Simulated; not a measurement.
# Neighbours in YRh₃B, shell by shell

YRh₃B (space group Pm3̄m, No. 221), a = 4.150 Å. This is the relaxed structure, by PBEsol.

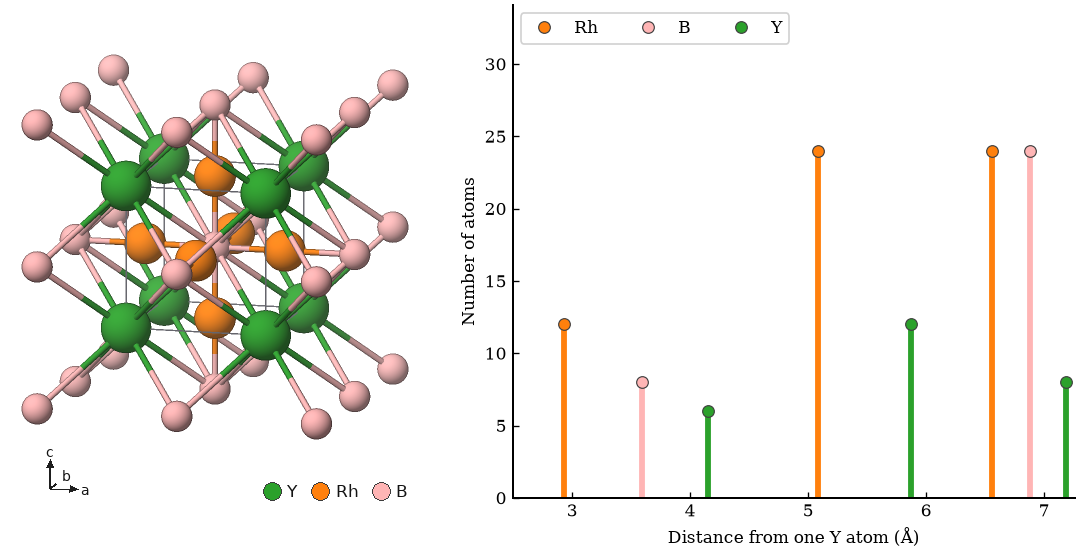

Counting outward from one Y, the atoms come in shells: 12 Rh at 2.93 Å, 8 B at 3.59 Å, 6 Y at 4.15 Å and 24 Rh at 5.08 Å. A pair distribution function has its peaks at these distances, each broadened by the atoms' motion. The nearest other Y atoms lie 4.15 Å away, 1.41 times as far as the first shell.

```
distance (Å)  element  atoms
       2.934       Rh     12
       3.594        B      8
       4.150        Y      6
       5.082       Rh     24
       5.869        Y     12
       6.561       Rh     24
       6.881        B     24
       7.187        Y      8
```

Measured cost: 9.9 s on 4 threads of Arm Neoverse V1, shared host (cell relaxation, PBEsol, YBRh3, 5 atoms, k-mesh 10×10×10, cutoff 420 eV).
